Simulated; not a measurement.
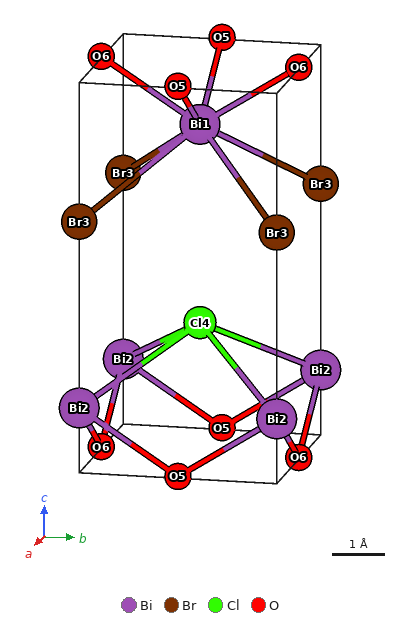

*The input geometry (ball-and-stick view of the cell of the calculation, seen slightly off an axis; atoms are numbered from 1 in the order of the input). An atom can appear more than once, as a periodic image.*

**Run report: Bi₂BrClO₂, band-structure calculation**

System: Bi₂BrClO₂ (6 atoms in the cell).
Method: DFT, LDA, plane waves, PAW, no spin polarisation.

The structure derives from a Materials Project entry. The geometry comes from this level: r2scan-rvv10. Figures and captions count atoms from 1; the log counts them from 0 in places.

### What the program printed
```
scf.n_extra_bands = 5 over 28 filled bands (N_el = 56.0): the run solves 33 bands
Engine: dft, aarch64-unknown-linux-gnu
Pseudopotentials: kind: paw
Pseudopotential: Bi, paw, valence charge 15, recommended cutoff 420 eV (normal), Bi.paw
Pseudopotential: Br, paw, valence charge 7, recommended cutoff 420 eV (normal), Br.paw
Pseudopotential: Cl, paw, valence charge 7, recommended cutoff 420 eV (normal), Cl.paw
Pseudopotential: O, paw, valence charge 6, recommended cutoff 420 eV (normal), O.paw
Functional definition: SPW92
  exchange = slater_x
  correlation = pw_c
Crystal: 6 atoms, lattice volume = 118.261 Å³
Basis set: ecut = 420 eV, 2353 PW (Γ)
Bands: 33, of which v1, the nominal top of the filled ones, is band 28 counted from 1 (27 counted from 0)
Symmetry: 8 space group operations
Space group: P4mm (ITA 99), of the structure as read, at distance tolerance 4.9e-5 Å
k-points: 30 of 144 (time reversal used)
Non-local potential: Bi, projectors of the file, l = 0: 2, l = 1: 2, l = 2: 2, l = 3: 2
Non-local potential: Br, projectors of the file, l = 0: 2, l = 1: 2, l = 2: 2
Non-local potential: Cl, projectors of the file, l = 0: 2, l = 1: 2, l = 2: 2
Non-local potential: O, projectors of the file, l = 0: 2, l = 1: 2, l = 2: 1
PAW form: soft (Blöchl's): semilocal exchange-correlation on the pseudo side does not see the compensation charge
PAW frozen core: Bi, regenerated for the run's functional, and the local potential with it (the file was generated under x = pbe(κ = 0.804, μ = 0.2195149727645171), c = pbe(β = 0.06672455060314922))
PAW frozen core: Br, regenerated for the run's functional, and the local potential with it (the file was generated under x = pbe(κ = 0.804, μ = 0.2195149727645171), c = pbe(β = 0.06672455060314922))
PAW frozen core: Cl, regenerated for the run's functional, and the local potential with it (the file was generated under x = pbe(κ = 0.804, μ = 0.2195149727645171), c = pbe(β = 0.06672455060314922))
PAW frozen core: O, regenerated for the run's functional, and the local potential with it (the file was generated under x = pbe(κ = 0.804, μ = 0.2195149727645171), c = pbe(β = 0.06672455060314922))
PAW one-centre angular grid: Bi, 590 points (default); XC on 64 Gauss nodes
PAW one-centre angular grid: Br, 110 points (default); XC on 64 Gauss nodes
PAW one-centre angular grid: Cl, 110 points (default); XC on 64 Gauss nodes
PAW one-centre angular grid: O, 110 points (default); XC on 64 Gauss nodes
Initial density: superposition of atomic densities (neutral atoms: chi_scale 0, normalization atom), corrected by the library's trained network
Initial wavefunctions: pseudopotential atomic-orbital guess
Functional: x = slater, c = lda
SCF iter   1: F=—  HF=-29022.553806 eV  |F-HF|=—  |Δ(HF+E_count)|=         —  Δρ=1.18e-2  dr2=1.59e-1  ethr=1.77e-3  ⟨swp⟩=5.3  Hψ=3748  notcnv=0  defer=81
preconditioner: auto → Resta (q_TF=auto, 2.409 Å⁻¹)  ε∞=3.5  [insulator: Δε(μ)=2.140 eV  Ē_g=16.170 eV  n_scr=28 (ndim 8)  ℏωp=25.6 eV  f_vac=0.006  ε∞_Penn≈3.5]
SCF iter   2: F=—  HF=-29022.521100 eV  |F-HF|=—  |Δ(HF+E_count)|=   3.27e-2  Δρ=5.73e-3  dr2=4.08e-2  ethr=2.83e-4  ⟨swp⟩=2.0  Hψ=1827  notcnv=0  defer=86
SCF iter   3: F=—  HF=-29022.514224 eV  |F-HF|=—  |Δ(HF+E_count)|=   6.88e-3  Δρ=2.26e-3  dr2=4.86e-3  ethr=7.29e-5  ⟨swp⟩=2.2  Hψ=1430  notcnv=0  defer=90
SCF iter   4: F=—  HF=-29022.513115 eV  |F-HF|=—  |Δ(HF+E_count)|=   1.11e-3  Δρ=7.56e-4  dr2=5.72e-4  ethr=8.68e-6  ⟨swp⟩=2.1  Hψ=1377  notcnv=0  defer=90
SCF iter   5: F=—  HF=-29022.512982 eV  |F-HF|=—  |Δ(HF+E_count)|=   1.33e-4  Δρ=1.44e-4  dr2=2.32e-5  ethr=1.02e-6  ⟨swp⟩=2.2  Hψ=1350  notcnv=0  defer=64
SCF iter   6: F=—  HF=-29022.512982 eV  |F-HF|=—  |Δ(HF+E_count)|=   3.25e-7  Δρ=2.58e-5  dr2=8.17e-7  ethr=4.14e-8  ⟨swp⟩=2.1  Hψ=1353  notcnv=0  defer=37
SCF iter   7: F=-29022.512982 eV  HF=-29022.512982 eV  |F-HF|=3.25e-8  |Δ(HF+E_count)|=   2.01e-7  Δρ=6.39e-6  dr2=5.35e-8  ethr=1.79e-10  ⟨swp⟩=12.2  Hψ=5975  notcnv=0
SCF 1 converged in 7 iterations: F = -29022.512982 eV  dr2 = 5.35e-8
  greatest PAW one-centre occupation: 0.991 electrons in one spin orbital (limit 2), on the Bi atom at site 0 (counted from 0), in its partial waves of l = 2
```

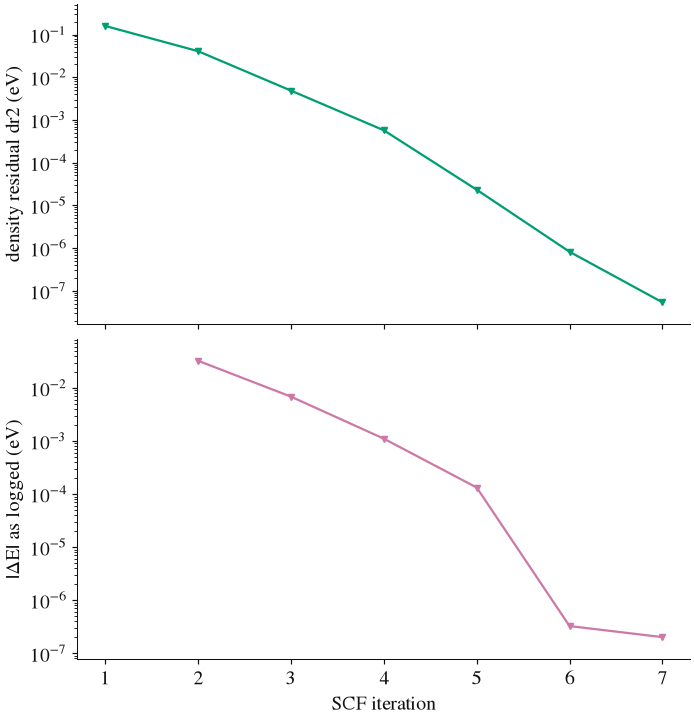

*Convergence of the self-consistent field: density residual dr2 and size of the energy change against the SCF iteration.*

The residual falls at every step.

```
NSCF: frozen V_eff on 7 k-points
SCF converged after 7 iterations
Free energy (F): -29022.512982 eV
Harris-Foulkes:  -29022.512982 eV  (|F-HF|=3.25e-8)
Internal energy: -29022.512982 eV  (E = F + TS)
E sigma→0 (E₀):  -29022.512982 eV
Fermi energy:    7.310411 eV
--- Per-component energies (eV) ---
  E_band       = -231.862331
  E_kinetic    = 1246.133309
  E_local      = -5180.517726  (includes V_loc(G=0)·N_el)
  E_nonlocal   = 1338.042470
  E_hartree    = 1865.973064
  E_xc         = -815.300889
  E_vxc        = -704.538195  (∫ρ·V_xc dr)
  E_paw        = -23785.446736  (= ΣΔE_a)
  E_vpaw       = -662.937184  (= ΣTr[D̂ρ^β])
  E_aug_tail   = 0.004074  (compensation charges beyond the density's cutoff)
  E_ewald      = -3691.981625
  E_core_change = 0.581076  (= ΣΔE_core)
  E_smearing   = -0.000000  (= −TS)
  E_closure    = -0.000000  (closes the sum)
  Σ components = -29022.512982   (vs F -29022.512982, Δ=0.00e0)
--- Forces (eV/Å), atoms counted from 1 ---
  atom   1  Bi     0.00000000     0.00000000     0.09286052
  atom   2  Bi    -0.00000000     0.00000000    -0.09482459
  atom   3  Br     0.00000000     0.00000000     0.10752785
  atom   4  Cl     0.00000000     0.00000000    -0.12270031
  atom   5  O      0.00000000     0.00000000     0.00859763
  atom   6  O      0.00000000     0.00000000     0.00859763
  max |Σ_I F_I| component: 5.87e-5 eV/Å
--- Stress (GPa, compression-positive) ---
       -3.162062       0.000000       0.000000
        0.000000      -3.162062       0.000000
        0.000000       0.000000      -2.419956
  P = ⅓ Tr σ = -2.9147 GPa (-29.147 kbar)
--- Band table (eV; the first three rows and the last of 30) ---
  k-point 0: bands = ["-14.6493", "-14.4570", "-14.4570", "-14.4480", "-14.4346", "-14.3963", "-14.3742", "-14.3603", "-14.3603", "-14.3312", "-11.0653", "-8.3806", "-6.3204", "-6.1055", "-2.2110", "0.2477", "2.6060", "2.6060", "5.4323", "5.4680", "5.5928", "5.5928", "5.9404", "5.9404", "6.3310", "6.5402", "6.5660", "6.5660", "9.8817", "10.6712", "12.3523", "12.3523", "14.1379"]
  k-point 1: bands = ["-14.6493", "-14.4569", "-14.4569", "-14.4480", "-14.4346", "-14.3963", "-14.3742", "-14.3603", "-14.3603", "-14.3312", "-11.0640", "-8.3806", "-6.4445", "-5.9715", "-2.1947", "0.1857", "2.6140", "2.6140", "5.3180", "5.4678", "5.5139", "5.5139", "5.9196", "5.9196", "6.4586", "6.6829", "6.6829", "6.8086", "9.7044", "10.2978", "12.3084", "12.3084", "14.1228"]
  k-point 2: bands = ["-14.6493", "-14.4569", "-14.4569", "-14.4480", "-14.4346", "-14.3963", "-14.3742", "-14.3603", "-14.3603", "-14.3312", "-11.0627", "-8.3806", "-6.5201", "-5.8859", "-2.1775", "0.1236", "2.6223", "2.6223", "5.2290", "5.4420", "5.4420", "5.4674", "5.9089", "5.9089", "6.6060", "6.7829", "6.7829", "7.0708", "9.5672", "9.8752", "12.2640", "12.2640", "14.1083"]
  k-point 29: bands = ["-14.6367", "-14.6367", "-14.4398", "-14.4192", "-14.3897", "-14.3663", "-14.3663", "-14.3660", "-14.3403", "-14.3306", "-9.2266", "-9.2266", "-5.7418", "-5.6133", "-2.7711", "-2.7636", "2.6357", "2.6357", "4.2121", "4.2320", "4.9474", "4.9474", "5.5010", "5.5010", "5.9833", "6.2232", "6.4423", "6.4455", "11.4958", "11.4958", "12.7468", "12.9517", "13.3874"]
```

### File bands.tsv
```
# k_distance	band_0	band_1	band_2	band_3	band_4	band_5	band_6	band_7	band_8	band_9	band_10	band_11	band_12	band_13	band_14	band_15	band_16	band_17	band_18	band_19	band_20	band_21	band_22	band_23	band_24	band_25	band_26	band_27	band_28	band_29	band_30	band_31	band_32
# fermi_ev = 7.310411
# lock_threshold_ev = 1e-6
# [0, 0, 0] at k_distance = 0.000000
# [0, 0.5, 0] at k_distance = 0.805053
# [0.5, 0.5, 0] at k_distance = 1.610106
# [0, 0, 0.5] at k_distance = 2.818357
# [0, 0.5, 0.5] at k_distance = 3.623411
# [0.5, 0.5, 0.5] at k_distance = 4.428464
# [0, 0.421875, -0.5] at k_distance = 5.576738
# levels_relative_to = fermi_ev
# free_energy_ev = -29022.512982
# largest_residual_norms_ev = 3.479e-4 4.100e-4 3.997e-4 3.599e-4 3.458e-4 3.420e-4 4.148e-4 3.359e-4 3.630e-4 3.650e-4 1.044e-3 1.245e-3 8.481e-4 7.858e-4 1.488e-3 1.536e-3 2.014e-3 2.512e-3 1.413e-3 2.325e-3 2.485e-3 2.044e-3 1.820e-3 1.882e-3 9.587e-4 2.620e-3 2.205e-3 1.081e-3 1.678e-3 1.954e-3 1.899e-3 1.931e-3 1.284e-3
0.000000	-21.959724	-21.767368	-21.767368	-21.758432	-21.744963	-21.706733	-21.684590	-21.670667	-21.670667	-21.641613	-18.375685	-15.691004	-13.630789	-13.415900	-9.521432	-7.062703	-4.704456	-4.704456	-1.878147	-1.842379	-1.717637	-1.717637	-1.370027	-1.370027	-0.979452	-0.770182	-0.744385	-0.744385	2.571326	3.360804	5.041910	5.041910	6.827453
0.805053	-21.896673	-21.879996	-21.758092	-21.749934	-21.739700	-21.717751	-21.697860	-21.665959	-21.651137	-21.650751	-16.925460	-16.918001	-13.212166	-13.116087	-9.368845	-9.322940	-4.138816	-4.091100	-3.258965	-3.238934	-2.745039	-2.738178	-1.114041	-1.059961	-0.856512	-0.394793	-0.226184	-0.042091	4.264993	4.429464	4.902560	4.977658	5.458028
1.610106	-21.947213	-21.947213	-21.750372	-21.730055	-21.700125	-21.676548	-21.676548	-21.676006	-21.650607	-21.641007	-16.537166	-16.537166	-13.054593	-12.927230	-10.060898	-10.059307	-4.529488	-4.529488	-3.387433	-3.353697	-3.081556	-3.081556	-1.045706	-1.045706	-0.932335	-0.867681	-0.864507	-0.578265	3.648299	3.648299	5.256222	5.379188	6.447478
2.818357	-21.959700	-21.767284	-21.767284	-21.758379	-21.744973	-21.706719	-21.684588	-21.670728	-21.670728	-21.641609	-18.373128	-15.690995	-13.830496	-13.196354	-9.487943	-7.186856	-4.688137	-4.688137	-2.081442	-1.868377	-1.868377	-1.842984	-1.401464	-1.401464	-0.704438	-0.527559	-0.527559	-0.239642	2.256754	2.564764	4.953583	4.953583	6.797872
3.623411	-21.896711	-21.879974	-21.758123	-21.750353	-21.739739	-21.717874	-21.697458	-21.665924	-21.650975	-21.650724	-16.924443	-16.916565	-13.218493	-13.126091	-9.353311	-9.315575	-3.866048	-3.851788	-3.254968	-3.235156	-3.204920	-3.126424	-1.126203	-0.938404	-0.659857	-0.411595	-0.174842	0.000000	4.107377	4.199007	4.968015	5.028574	5.247933
4.428464	-21.947092	-21.947092	-21.750227	-21.729618	-21.700119	-21.676734	-21.676734	-21.676441	-21.650754	-21.641001	-16.536992	-16.536992	-13.052242	-12.923673	-10.081503	-10.074030	-4.674760	-4.674760	-3.098283	-3.078405	-2.363046	-2.363046	-1.809439	-1.809439	-1.327128	-1.087237	-0.868115	-0.864946	4.185378	4.185378	5.436423	5.641333	6.077008
5.576738	-21.911694	-21.858521	-21.758929	-21.750238	-21.737726	-21.718636	-21.700540	-21.665962	-21.653765	-21.650214	-17.266586	-16.584416	-13.288028	-13.101116	-9.564326	-8.993558	-4.152460	-3.608879	-3.538850	-3.124128	-3.045201	-2.872215	-1.162345	-0.942175	-0.651620	-0.415692	-0.311455	0.025853	4.103580	4.359000	4.904173	5.059338	5.196615
```

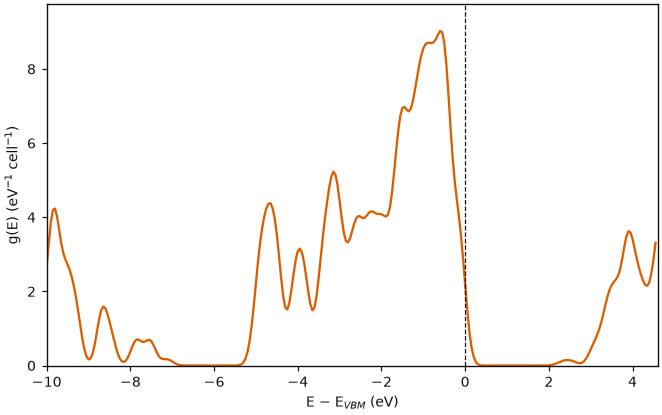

*Density of states (the curve is built from the levels of the k mesh with Gaussians 0.3 eV wide, which also blur the band edges), with energies from the valence-band top.*

There is a gap of 2.26 eV on the k-point mesh. Small ripples come from the finite k-point mesh.

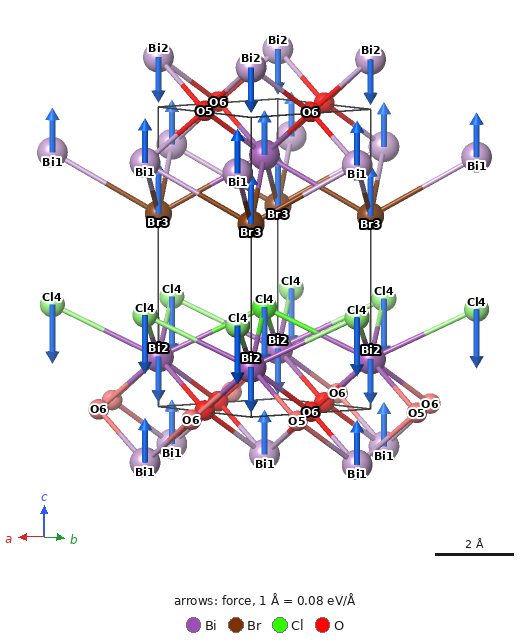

*Forces on the atoms as blue arrows (ball-and-stick view of the cell of the calculation, seen at an oblique angle; neighbours outside the cell are drawn fainter; atoms are numbered from 1 in the order of the input).*

The largest act on Cl4 (0.12 eV/Å); Br3 (0.11 eV/Å); Bi1, Bi2 (0.09 eV/Å). The geometry is not a stationary point of this energy.

This output came from the following input.

### Input
```yaml
crystal:
  lattice:
    - [3.9023421628, 0.0, 0.0]
    - [0.0, 3.9023421628, 0.0]
    - [0.0, 0.0, 7.7658999277]
  atoms:
    - { symbol: Bi, position: [0.5, 0.5, 0.8444465841] }
    - { symbol: Bi, position: [0.0, 0.0, 0.1662178739] }
    - { symbol: Br, position: [0.0, 0.0, 0.6437347598] }
    - { symbol: Cl, position: [0.5, 0.5, 0.3363678243] }
    - { symbol: O, position: [0.0, 0.5, 0.0046164789] }
    - { symbol: O, position: [0.5, 0.0, 0.0046164789] }
kpoints:
  mp_grid: { grid: [6, 6, 4] }
  band_path:
    path:
      - [0.0, 0.0, 0.0]
      - [0.0, 0.5, 0.0]
      - [0.5, 0.5, 0.0]
      - [0.0, 0.0, 0.5]
      - [0.0, 0.5, 0.5]
      - [0.5, 0.5, 0.5]
      - [0.0, 0.421875, -0.5]
    npoints: 1
hamiltonian:
  xc: lda
scf:
  occupations: { method: fixed }
  n_extra_bands: 5
output:
  forces: true
  stress: true
  eigenvalues: true
```

Run as:
```bash
dft run input.yaml --threads 4 --pin off --max-ram 5529MiB --backend cpu --events-out ev --progress --plain --runs-dir out
```

### Summary

- outcome: converged
- space group (tolerance 0.01 Å): P4mm (99)
- electrons treated: 56
- free energy: −29022.5130 eV
- Fermi energy: 7.310 eV
- gap on the k-point mesh: 2.26 eV
- pressure: −2.91 GPa
- largest force (length of the vector): 0.123 eV/Å
- hardware: 4 threads of Arm Neoverse V1, 24 GiB of memory available, shared host
- wall time: 4.2 s (CPU time 16 s)
- peak memory: 0.37 GiB

### Notes

Spin–orbit coupling is left out, which matters for Bi.
